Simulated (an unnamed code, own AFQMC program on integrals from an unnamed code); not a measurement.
**WSi (singlet): AFQMC on the coupled-cluster ladder at distance W1–Si2 = 2.160 Å, def2-SVP**

Aim: compute WSi (singlet) with auxiliary-field quantum Monte Carlo on the same integrals as coupled cluster, and set the energies side by side.

Computed with the unnamed code, Gaussian basis, and an in-house AFQMC program on its integrals; all values are calculated. Level: def2-SVP, frozen cores.

Plan: PBE (unrestricted); r2SCAN (unrestricted); PBE0 (unrestricted); B3LYP (unrestricted); wB97M-V (unrestricted); B2PLYP (unrestricted); CCSD(T) on RHF; CCSDT(Q) on RHF; Phaseless AFQMC, CISD trial on RHF; Phaseless AFQMC, single-determinant trial on RHF; Free-projection AFQMC, CISD trial on RHF; UHF; CCSD(T) on UHF; CCSDT(Q) on UHF; Phaseless AFQMC, single-determinant trial on UHF; Free-projection AFQMC, CISD trial on UHF.

21 further runs of the same task are left out: 3 for a known fault of the program, 18 that didn't finish.

### 1 The geometry

The geometry derives from a PBE0/def2-TZVP stationary point (not a proven minimum). One bond is set to the value named and the two fragments are kept rigid. No spin-orbit coupling is included. Elements past krypton take def2 core potentials.

2 atoms, charge 0, spin multiplicity 1.

Atoms are counted from 1 here; the program's logs count them from 0.

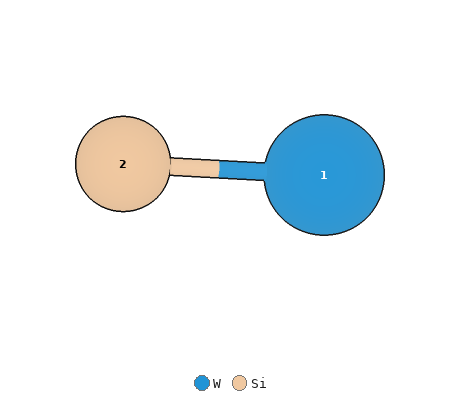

The geometry (tungsten blue, silicon light orange); atoms are numbered from 1 in the order of the file.

### 2 PBE (unrestricted)

Contents of in.yaml:

```yaml
crystal:
  periodic: [false, false, false]
  atoms:
    - {symbol: W, position_ang: [0.000000, 0.000000, 0.000000]}
    - {symbol: Si, position_ang: [0.000000, 0.000000, 2.160414]}
basis:
  gaussian: {orbitals: def2-SVP}
magnetization: {spin_polarized: true, initial_magnetization: 0}
hamiltonian: {xc: {name: PBE}}
output: {orbitals: {seedname: orbitals}}
```

The run is started by

```
$ dft run in.yaml --threads 1 --pin off --events-out ev --progress --plain --max-ram 1382MiB
```

Output:

```text
Functional definition: PBE
  name "PBE"
  cite "Perdew, Burke & Ernzerhof, Phys. Rev. Lett. 77, 3865 (1996) doi:10.1103/PhysRevLett.77.3865"
  parent pbe
  parameter kappa = 0.804
  parameter beta = 0.06672455060314922
  exchange = pbe_x(kappa = kappa, mu = beta*pi^2/3)
  correlation = pbe_c(beta = beta)
503 factors; their error is unknown
mean field evaluation 1: about -9689.1162 eV, gradient 2.0e1 eV
mean field evaluation 2: about -9670.1487 eV, gradient 4.5e1 eV
mean field evaluation 4: about -9691.0786 eV, gradient 9.2e0 eV
mean field evaluation 8: about -9689.1833 eV, gradient 1.4e1 eV
mean field evaluation 16: about -9691.6883 eV, gradient 1.8e-2 eV
mean field evaluation 32: about -9692.3580 eV, gradient 9.7e-1 eV
mean field evaluation 64: about -9692.3671 eV, gradient 8.3e-6 eV
mean field evaluation 96: about -9691.9727 eV, gradient 5.8e-3 eV
mean field evaluation 128: about -9692.3664 eV, gradient 2.1e-1 eV
mean field evaluation 160: about -9692.3457 eV, gradient 8.7e-1 eV
mean field evaluation 192: about -9692.3443 eV, gradient 5.3e-1 eV
mean field evaluation 224: about -9691.2768 eV, gradient 2.0e0 eV
mean field -9692.36713723 eV, -356.1879225709 hartree, gradient 8.3e-6 eV, S^2 1.052456; 17 other end points of the search recorded, 0 dependent functions left out
reference -9692.36716646 eV, -356.1879236448 hartree; 14, 14 occupied and 36, 36 virtual orbitals, 503 factors
Total energy: -9692.36716646 eV, -356.1879236448 hartree
```

Run time: 30 s. Hardware: 1 thread of AMD EPYC 7R43 (Zen 3), shared host.

From the report: ⟨S²⟩ of the determinant 1.052 (pure singlet: 0.00). The determinant is far from a pure spin state, so its energy mixes those of several spin states (harmless only where they are near-degenerate, as at dissociation).

### 3 r2SCAN (unrestricted)

in.yaml: that of step 2 with these lines changed.

```diff
@@ -8,3 +8,2 @@
 magnetization: {spin_polarized: true, initial_magnetization: 0}
-hamiltonian: {xc: {name: PBE}}
-output: {orbitals: {seedname: orbitals}}
+hamiltonian: {xc: {name: r2SCAN}}
```

Launched as before.

Output (excerpt; [...] marks lines left out):

```text
Functional definition: r2SCAN
  name "r2SCAN"
  cite "Furness, Kaplan, Ning, Perdew & Sun, J. Phys. Chem. Lett. 11, 8208 (2020) doi:10.1021/acs.jpclett.0c02405"
  cite "Furness, Kaplan, Ning, Perdew & Sun, J. Phys. Chem. Lett. 11, 9248 (2020) doi:10.1021/acs.jpclett.0c03077"
  parent r2scan
[...]
503 factors; their error is unknown
[...]
mean field -9695.25229845 eV, -356.2939502900 hartree, gradient 3.5e-6 eV, S^2 1.271887; 19 other end points of the search recorded, 0 dependent functions left out
reference -9695.25231486 eV, -356.2939508930 hartree; 14, 14 occupied and 36, 36 virtual orbitals, 503 factors
Total energy: -9695.25231486 eV, -356.2939508930 hartree
```

Wall time 64 s (1 thread of AMD EPYC 7R43 (Zen 3), shared host).

From the report: ⟨S²⟩ of the determinant 1.272 (pure singlet: 0.00). The determinant is far from a pure spin state, so its energy mixes those of several spin states (harmless only where they are near-degenerate, as at dissociation).

### 4 PBE0 (unrestricted)

in.yaml: that of step 3 with these lines changed.

```diff
@@ -8,2 +8,3 @@
 magnetization: {spin_polarized: true, initial_magnetization: 0}
-hamiltonian: {xc: {name: r2SCAN}}
+hamiltonian: {xc: {name: PBE0}}
+output: {orbitals: {seedname: orbitals}}
```

Launched as before.

Output (excerpt; [...] marks lines left out):

```text
Functional definition: PBE0
  name "PBE0"
  cite "Adamo & Barone, J. Chem. Phys. 110, 6158 (1999) doi:10.1063/1.478522"
  cite "Perdew, Burke & Ernzerhof, Phys. Rev. Lett. 77, 3865 (1996) doi:10.1103/PhysRevLett.77.3865"
  parent pbe
[...]
483 factors; integrals over basis functions are off by at most 7.1e-4 eV
[...]
mean field -9691.37239586 eV, -356.1513664996 hartree, gradient 2.9e-6 eV, S^2 1.000139; 11 other end points of the search recorded, 0 dependent functions left out
reference -9691.37241785 eV, -356.1513673080 hartree; 14, 14 occupied and 36, 36 virtual orbitals, 483 factors
Total energy: -9691.37241785 eV, -356.1513673080 hartree
```

It took 13 s on 1 thread of AMD EPYC 7R43 (Zen 3), shared host.

From the report: ⟨S²⟩ of the determinant 1.000 (pure singlet: 0.00). The determinant is far from a pure spin state, so its energy mixes those of several spin states (harmless only where they are near-degenerate, as at dissociation).

### 5 B3LYP (unrestricted)

in.yaml: that of step 4 with these lines changed.

```diff
@@ -8,3 +8,2 @@
 magnetization: {spin_polarized: true, initial_magnetization: 0}
-hamiltonian: {xc: {name: PBE0}}
-output: {orbitals: {seedname: orbitals}}
+hamiltonian: {xc: {name: B3LYP}}
```

The command is unchanged.

Output (excerpt; [...] marks lines left out):

```text
Functional definition: B3LYP
  name "B3LYP"
  cite "Stephens, Devlin, Chabalowski & Frisch, J. Phys. Chem. 98, 11623 (1994) doi:10.1021/j100096a001"
  cite "Becke, Phys. Rev. A 38, 3098 (1988) doi:10.1103/PhysRevA.38.3098"
  cite "Lee, Yang & Parr, Phys. Rev. B 37, 785 (1988) doi:10.1103/PhysRevB.37.785"
  cite "Vosko, Wilk & Nusair, Can. J. Phys. 58, 1200 (1980) doi:10.1139/p80-159"
[...]
483 factors; integrals over basis functions are off by at most 7.1e-4 eV
[...]
mean field -9696.27370621 eV, -356.3314863330 hartree, gradient 3.4e-6 eV, S^2 0.967245; 11 other end points of the search recorded, 0 dependent functions left out
reference -9696.27388201 eV, -356.3314927933 hartree; 14, 14 occupied and 36, 36 virtual orbitals, 483 factors
Total energy: -9696.27388201 eV, -356.3314927933 hartree
```

Wall time 11 s (1 thread of AMD EPYC 7R43 (Zen 3), shared host).

From the report: ⟨S²⟩ of the determinant 0.967 (pure singlet: 0.00). The determinant is far from a pure spin state, so its energy mixes those of several spin states (harmless only where they are near-degenerate, as at dissociation).

### 6 wB97M-V (unrestricted)

in.yaml: that of step 5 with these lines changed.

```diff
@@ -8,2 +8,3 @@
 magnetization: {spin_polarized: true, initial_magnetization: 0}
-hamiltonian: {xc: {name: B3LYP}}
+hamiltonian: {xc: {name: wB97M-V}}
+output: {orbitals: {seedname: orbitals}}
```

Same command.

Output (excerpt; [...] marks lines left out):

```text
Functional definition: wB97M-V
  name "wB97M-V"
  cite "Mardirossian & Head-Gordon, J. Chem. Phys. 144, 214110 (2016) doi:10.1063/1.4952647"
  cite "Becke, J. Chem. Phys. 107, 8554 (1997) doi:10.1063/1.475007"
  cite "Vydrov & Van Voorhis, J. Chem. Phys. 133, 244103 (2010) doi:10.1063/1.3521275"
  # Of w^i u^j: cxij and so on, Table III.
[...]
  gx(w, u) = 1 - cx + cx01*u + cx10*w
  gss(w, u) = css00 + css04*u^4 + css10*w + css20*w^2 + css43*w^4*u^3
  gos(w, u) = cos00 + cos10*w + (cos20 + cos21*u)*w^2 + (cos60 + cos61*u)*w^6
[...]
      + integral(e_c_pw_mod_opposite_spin*gos(b97_w_opposite, b97_u_opposite)) + vv10(b, c)
483 factors; integrals over basis functions are off by at most 7.1e-4 eV
148 factors; integrals over basis functions are off by at most 7.1e-4 eV
[...]
mean field -9691.74349122 eV, -356.1650040025 hartree, gradient 2.4e-6 eV, S^2 0.924448; 8 other end points of the search recorded, 0 dependent functions left out
reference -9691.74352483 eV, -356.1650052378 hartree; 14, 14 occupied and 36, 36 virtual orbitals, 483 factors
Total energy: -9691.74352483 eV, -356.1650052378 hartree
```

It took 27 s on 1 thread of AMD EPYC 7R43 (Zen 3), shared host; peak memory 0.28 GiB.

From the report: ⟨S²⟩ of the determinant 0.924 (pure singlet: 0.00). The determinant is far from a pure spin state, so its energy mixes those of several spin states (harmless only where they are near-degenerate, as at dissociation).

### 7 B2PLYP (unrestricted)

in.yaml: that of step 6 with these lines changed.

```diff
@@ -8,3 +8,3 @@
 magnetization: {spin_polarized: true, initial_magnetization: 0}
-hamiltonian: {xc: {name: wB97M-V}}
-output: {orbitals: {seedname: orbitals}}
+hamiltonian: {xc: {name: B2PLYP}}
+correlation: {electrons: outside_noble_gas}
```

Launched as before.

Output (excerpt; [...] marks lines left out):

```text
Functional definition: B2PLYP
  name "B2PLYP"
  cite "Grimme, J. Chem. Phys. 124, 034108 (2006) doi:10.1063/1.2148954"
  cite "Becke, Phys. Rev. A 38, 3098 (1988) doi:10.1103/PhysRevA.38.3098"
  cite "Lee, Yang & Parr, Phys. Rev. B 37, 785 (1988) doi:10.1103/PhysRevB.37.785"
[...]
483 factors; integrals over basis functions are off by at most 7.1e-4 eV
[...]
mean field -9683.70353694 eV, -355.8695411327 hartree, gradient 4.1e-9 eV, S^2 0.983114; 11 other end points of the search recorded, 0 dependent functions left out
9 core orbitals not correlated: weight in the atoms' cores, before any rotation towards them, 0.999 or more for the frozen orbitals, at most 0.001 for the correlated occupied ones
reference -9683.70364728 eV, -355.8695451874 hartree; 5, 5 occupied and 36, 36 virtual orbitals, 483 factors
second order -9.57675511 eV of doubles, -0.00000000 eV of singles
Total energy: -9686.28937116 eV, -355.9645687873 hartree
```

Run time: 21 s. Hardware: 1 thread of AMD EPYC 7R43 (Zen 3), shared host.

From the report: ⟨S²⟩ of the determinant 0.983 (pure singlet: 0.00). The determinant is far from a pure spin state, so its energy mixes those of several spin states (harmless only where they are near-degenerate, as at dissociation).

### 8 CCSD(T) on RHF

Contents of in.yaml:

```yaml
crystal:
  periodic: [false, false, false]
  atoms:
    - {symbol: W, position_ang: [0.000000, 0.000000, 0.000000]}
    - {symbol: Si, position_ang: [0.000000, 0.000000, 2.160414]}
basis:
  gaussian: {orbitals: def2-SVP}
magnetization: {spin_polarized: false}
correlation: {method: ccsd_t, electrons: outside_noble_gas, hamiltonian_folder: ham}
```

Same command.

Output (excerpt; [...] marks lines left out):

```text
Functional definition: HF
  name "HF"
  cite "Fock, Z. Phys. 61, 126 (1930) doi:10.1007/BF01340294"
  parent pbe
[...]
483 factors; integrals over basis functions are off by at most 7.1e-4 eV
[...]
mean field -9659.55942256 eV, -354.9822612944 hartree, gradient 6.7e-6 eV, S^2 0.000000; 16 other end points of the search recorded, 0 dependent functions left out; unrestricted orbitals would lower it
[...]
determinant -9659.55942256 eV, -354.9822612944 hartree, with singles and doubles -9666.96049450 eV, -355.2542456715 hartree
determinant -9659.11086372 eV, -354.9657770611 hartree, with singles and doubles -9666.26632901 eV, -355.2287355606 hartree
determinant -9658.96024238 eV, -354.9602418292 hartree, with singles and doubles -9666.01854102 eV, -355.2196295197 hartree
determinant -9658.20631908 eV, -354.9325356590 hartree, with singles and doubles -9664.59019273 eV, -355.1671386884 hartree
determinant -9658.10895856 eV, -354.9289577257 hartree, with singles and doubles -9664.57256657 eV, -355.1664909390 hartree
[...]
unrestricted determinant -9661.32996708 eV, -355.0473276054 hartree, S^2 3.1379
9 core orbitals not correlated: weight in the atoms' cores, before any rotation towards them, 0.998 or more for the frozen orbitals, at most 0.001 for the correlated occupied ones
reference -9659.55942256 eV, -354.9822612944 hartree; 5, 5 occupied and 36, 36 virtual orbitals, 483 factors
second order -7.43536936 eV of doubles, -0.00000000 eV of singles
cycle   1  -7.40773056 eV  change   -6.7e-3 eV  update   9.6e-3
[...]
cycle  10  -7.43898568 eV  change    4.7e-6 eV  update   8.5e-6
perturbative correction -0.73001419 eV, -0.0268275266 hartree
Total energy: -9667.72842242 eV, -355.2824665024 hartree
```

It took 8 s on 1 thread of AMD EPYC 7R43 (Zen 3), shared host.

From the report: correlation -8.1690 eV; T1 0.037; largest double amplitude 0.15.

This run also writes the integrals to the folder ham.

### 9 CCSDT(Q) on RHF

in.yaml: that of step 8 with these lines changed.

```diff
@@ -8,2 +8,2 @@
 magnetization: {spin_polarized: false}
-correlation: {method: ccsd_t, electrons: outside_noble_gas, hamiltonian_folder: ham}
+correlation: {method: ccsdt_q, electrons: outside_noble_gas}
```

The command is unchanged.

Output (excerpt; [...] marks lines left out):

```text
Functional definition: HF
  name "HF"
  cite "Fock, Z. Phys. 61, 126 (1930) doi:10.1007/BF01340294"
  parent pbe
[...]
827 factors; integrals over basis functions are off by at most 1.9e-7 eV
[...]
mean field -9659.55944867 eV, -354.9822622541 hartree, gradient 6.5e-6 eV, S^2 0.000000; 16 other end points of the search recorded, 0 dependent functions left out; unrestricted orbitals would lower it
[...]
determinant -9659.55944867 eV, -354.9822622541 hartree, with singles and doubles -9666.96051028 eV, -355.2542462516 hartree
determinant -9659.11088885 eV, -354.9657779847 hartree, with singles and doubles -9666.26634806 eV, -355.2287362605 hartree
determinant -9658.96026747 eV, -354.9602427512 hartree, with singles and doubles -9666.01857643 eV, -355.2196308210 hartree
determinant -9658.20633804 eV, -354.9325363557 hartree, with singles and doubles -9664.59022004 eV, -355.1671396920 hartree
determinant -9658.10897867 eV, -354.9289584646 hartree, with singles and doubles -9664.57259293 eV, -355.1664919074 hartree
[...]
unrestricted determinant -9661.32998931 eV, -355.0473284224 hartree, S^2 3.1379
9 core orbitals not correlated: weight in the atoms' cores, before any rotation towards them, 0.998 or more for the frozen orbitals, at most 0.001 for the correlated occupied ones
reference -9659.55944867 eV, -354.9822622541 hartree; 5, 5 occupied and 36, 36 virtual orbitals, 827 factors
second order -7.43539276 eV of doubles, -0.00000000 eV of singles
cycle   1  -6.60441229 eV  change    8.3e-1 eV  update   2.0e-1
[...]
cycle  29  -8.22735411 eV  change    4.7e-7 eV  update   4.5e-7
perturbative correction -0.17460461 eV, -0.0064166011 hartree
Total energy: -9667.96140739 eV, -355.2910285421 hartree
```

It took 16 s on 1 thread of AMD EPYC 7R43 (Zen 3), shared host.

From the report: correlation -8.4020 eV; T1 0.040; largest double amplitude 0.26.

### 10 Phaseless AFQMC, CISD trial on RHF

It reads the integrals that the CCSD(T) run on this determinant wrote.

The run is started by

```
$ afqmc ham --method phaseless --trial cisd --walkers 60 --populations 1 --least-time 40 --time-step 0.005 --steps-per-block 50 --equilibration-blocks 40 --max-blocks 300 --target-error 0.00038 --factor-cut 1e-05 --seed 8981 --release-times 0.24,0.6,1.2,2,3,4.2 --release-step 0.04 --release-every 4 --taylor-order 6
```

Output:

```text
orbitals 41  electrons 5 5  factors 331 of 483
reference energy -354.98226129 Eh
CCSD correlation -0.27337765 Eh in 17 cycles, weight of the determinant in the CISD state 0.7288
energy of the start -355.255639 Eh
 block  time / (1/Eh)  mean weight  energy / Eh
     1     0.250  1.0014  -355.249981
     2     0.500  0.9986  -355.249366
     3     0.750  1.0013  -355.257347
     4     1.000  1.0017  -355.257157
     5     1.250  0.9994  -355.258036
     6     1.500  1.0012  -355.257427
     7     1.750  1.0006  -355.264037
     8     2.000  1.0002  -355.268285
     9     2.250  0.9986  -355.278104
    10     2.500  1.0018  -355.293089
    17     4.250  1.0013  -355.263753
    25     6.250  0.9994  -355.282310
    33     8.250  1.0014  -355.279530
    41    10.250  0.9995  -355.282408
    49    12.250  1.0016  -355.274610
    57    14.250  0.9991  -355.270634
    65    16.250  0.9993  -355.272386
    73    18.250  0.9879  -355.268919
    81    20.250  0.9948  -355.274954
    89    22.250  0.9971  -355.292115
    97    24.250  1.0006  -355.271594
   105    26.250  0.9993  -355.272368
   113    28.250  1.0003  -355.283841
   121    30.250  1.0005  -355.273276
   129    32.250  1.0019  -355.276035
   137    34.250  1.0008  -355.267610
   145    36.250  1.0007  -355.304419
   153    38.250  0.9999  -355.260918
   161    40.250  0.9992  -355.295065
   169    42.250  0.9995  -355.272763
   177    44.250  0.9951  -355.287050
   185    46.250  0.9998  -355.276813
   193    48.250  0.9999  -355.291299
   201    50.250  0.9988  -355.278248
   209    52.250  1.0014  -355.268057
   217    54.250  1.0030  -355.277502
   225    56.250  0.9987  -355.268472
   233    58.250  1.0000  -355.288564
   241    60.250  0.9965  -355.272191
   249    62.250  1.0010  -355.280320
   257    64.250  1.0030  -355.266060
   265    66.250  1.0008  -355.281792
   273    68.250  1.0018  -355.293000
   281    70.250  0.9986  -355.273968
   289    72.250  1.0012  -355.278491
   297    74.250  0.9992  -355.273946
   305    76.250  0.9999  -355.284694
   313    78.250  0.9991  -355.266107
   321    80.250  1.0004  -355.386601
   329    82.250  0.9980  -355.273774
   337    84.250  1.0022  -355.283625
blocks merged  error / Eh  count
     1  0.001007  300
     2  0.001307  150
     4  0.001434  75
     8  0.001751  37
    16  0.001488  18
    32  0.001825  9
released: time / (1/Eh)  energy / Eh  error  mean overlap
  0.24  -355.280746  0.001678  0.9983
  0.60  -355.280896  0.001752  1.0053
  1.20  -355.284456  0.001959  0.9916
  2.00  -355.286012  0.002639  0.9965
  3.00  -355.294340  0.005052  0.9745
  4.20  -355.274888  0.008546  1.0205
energy -355.279746 +/- 0.001751 Eh
```

Hardware: 1 thread of AMD EPYC 7R43 (Zen 3), shared host.

Energy -9667.6544 ± 0.0477 eV. The run doesn't count as converged. Caveats: constraint bias not in the error; error above the target.

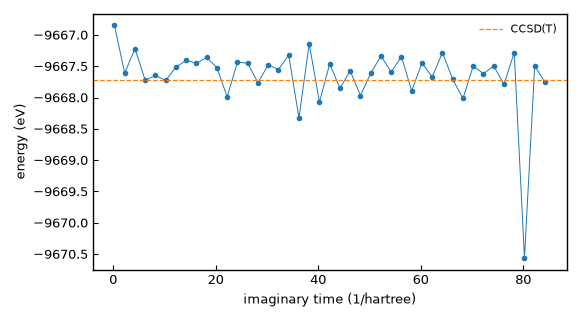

Block energies along the walk.

### 11 Phaseless AFQMC, single-determinant trial on RHF

It reads the integrals that the CCSD(T) run on this determinant wrote.

The run is started by

```
$ afqmc ham --method phaseless --trial hf --walkers 120 --populations 1 --least-time 40 --time-step 0.005 --steps-per-block 20 --equilibration-blocks 160 --max-blocks 600 --target-error 0.00114 --factor-cut 1e-05 --seed 5169 --taylor-order 6
```

Output:

```text
orbitals 41  electrons 5 5  factors 331 of 483
reference energy -354.98226129 Eh
CCSD correlation -0.27337765 Eh in 17 cycles, weight of the determinant in the CISD state 0.7288
energy of the start -354.982261 Eh
 block  time / (1/Eh)  mean weight  energy / Eh
     1     0.100  1.0003  -355.019051
     2     0.200  1.0005  -355.050065
     3     0.300  1.0002  -355.075511
     4     0.400  1.0013  -355.107436
     5     0.500  1.0019  -355.135355
     6     0.600  1.0012  -355.154720
     7     0.700  1.0016  -355.171132
     8     0.800  1.0006  -355.198025
     9     0.900  1.0005  -355.188811
    10     1.000  0.9998  -355.204079
    20     2.000  1.0013  -355.222708
    39     3.900  0.9991  -355.236419
    58     5.800  0.9991  -355.275810
    77     7.700  0.9999  -355.275370
    96     9.600  1.0004  -355.297399
   115    11.500  1.0001  -355.265440
   134    13.400  1.0017  -355.315679
   153    15.300  0.9999  -355.274300
   172    17.200  0.9972  -355.306301
   191    19.100  0.9993  -355.325918
   210    21.000  1.0000  -355.244565
   229    22.900  0.9994  -355.264103
   248    24.800  1.0004  -355.240275
   267    26.700  0.9984  -355.268982
   286    28.600  1.0005  -355.267812
   305    30.500  0.9999  -355.292663
   324    32.400  0.9997  -355.248326
   343    34.300  1.0016  -355.296114
   362    36.200  0.9999  -355.268865
   381    38.100  1.0013  -355.226140
   400    40.000  1.0011  -355.264379
   419    41.900  0.9988  -355.259874
   438    43.800  0.9996  -355.251744
   457    45.700  1.0014  -355.254047
   476    47.600  0.9999  -355.233141
   495    49.500  1.0018  -355.273045
   514    51.400  0.9990  -355.240870
   533    53.300  1.0005  -355.298183
   552    55.200  1.0008  -355.318305
   571    57.100  1.0008  -355.260225
   590    59.000  0.9994  -355.262331
   609    60.900  0.9995  -355.257834
   628    62.800  0.9991  -355.253392
   647    64.700  0.9988  -355.287903
   666    66.600  0.9997  -355.299188
   685    68.500  0.9987  -355.245681
   704    70.400  1.0007  -355.229493
   723    72.300  1.0014  -355.310912
   742    74.200  1.0009  -355.275354
blocks merged  error / Eh  count
     1  0.001345  600
     2  0.001785  300
     4  0.002328  150
     8  0.002966  75
    16  0.003046  37
    32  0.003254  18
    64  0.003938  9
energy -355.269564 +/- 0.003254 Eh
```

Hardware: 1 thread of AMD EPYC 7R43 (Zen 3), shared host.

Energy -9667.3773 ± 0.0886 eV. Caveats: constraint bias not in the error; error above the target. The error still grows with block length (0.0829 to 0.1072 eV), so the bar may be too small.

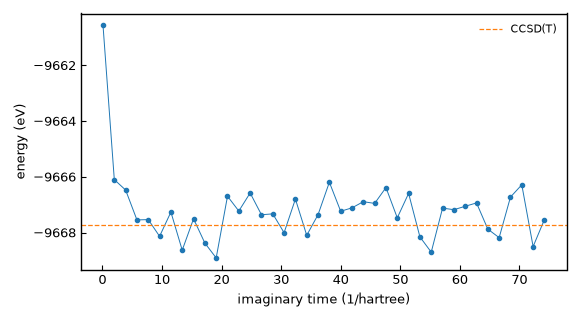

Block energies along the walk.

(Part 1 of 2 ends here.)
